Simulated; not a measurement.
LaGd2Mg3Au3

```
CELL_PARAMETERS angstrom
-3.89132 -6.76012 -0.00095
-3.89261 6.76086 -0.00003
-0.00105 -0.00056 -8.29397
ATOMIC_POSITIONS crystal
La 0.58800 0.58776 0.49862
La 0.58735 0.58763 0.99874
Gd 0.41128 0.99946 0.49923
Gd 0.41123 0.00003 0.99857
Gd 0.99936 0.41170 0.49898
Gd 0.99912 0.41101 0.99888
Mg 0.24061 0.24028 0.24925
Mg 0.24091 0.24113 0.74835
Mg 0.75706 0.00448 0.24886
Mg 0.75720 0.00456 0.74878
Mg 0.00475 0.75734 0.24825
Mg 0.00407 0.75702 0.74938
Au 0.00486 0.00404 0.49904
Au 0.00483 0.00555 0.99890
Au 0.66795 0.32622 0.24924
Au 0.66799 0.32655 0.74909
Au 0.32656 0.66824 0.24882
Au 0.32629 0.66773 0.74884
```

Spin-polarised.

Theory: DFT PBE, scalar-relativistic, plane waves, PAW.

The density is the valence pseudo-density of a PAW calculation; it isn't the true density close to the nuclei.

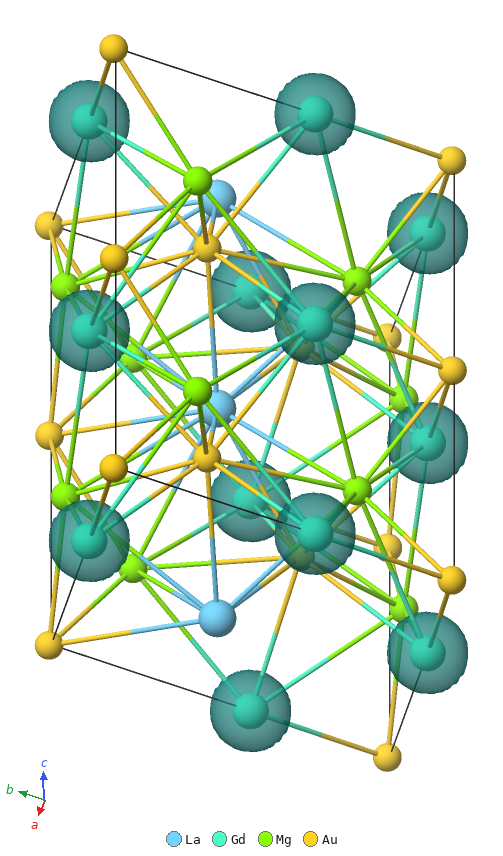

Figure 1. Isosurface of the spin density at +0.8 e/Å³ (teal), seen at an oblique angle. Sticks mark near contacts.

Q: Describe the spin distribution.

A: The spin density sits on Gd: +7.0 μB (×4) in one cell of 18 atoms: parallel moments (a ferromagnetic arrangement) in this solution. The cell of the calculation (18 atoms) carries 28.4 μB of net spin moment.

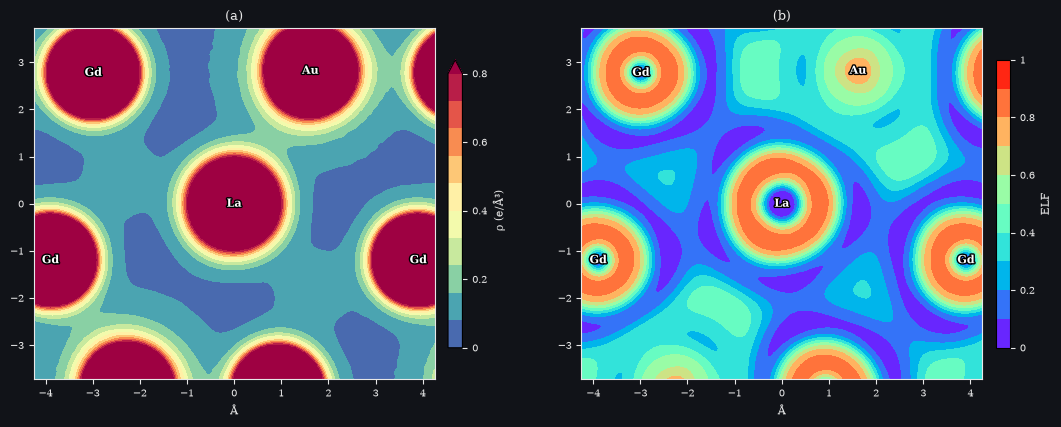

Figure 2. (a) valence charge density (pseudo); (b) ELF on the (001) plane of the calculation cell.

Q: Interpret the plot.

A: The plane passes through La, Gd and Au nuclei. Between the atoms the lowest density in this plane is 0.06 e/Å³. The features right at La, Gd and Au lie inside the PAW spheres, where the map follows smoothed inner orbitals and isn't to be read closely.

Q: Does the calculation give a band gap?

A: It is gapless in this calculation (a metal or semimetal).

Timing: the PBE cell relaxation behind this (18 atoms in its input) took 5.2 min (wall time) on 8 threads of Intel Xeon Platinum 8488C (Sapphire Rapids), with a peak memory of 4.4 GiB. The command was `dft run input.yaml --threads 8 --pin off --max-ram 14336MiB --backend cpu --events-out ev --progress --plain --runs-dir out`. The host was shared, and the program was a development build.
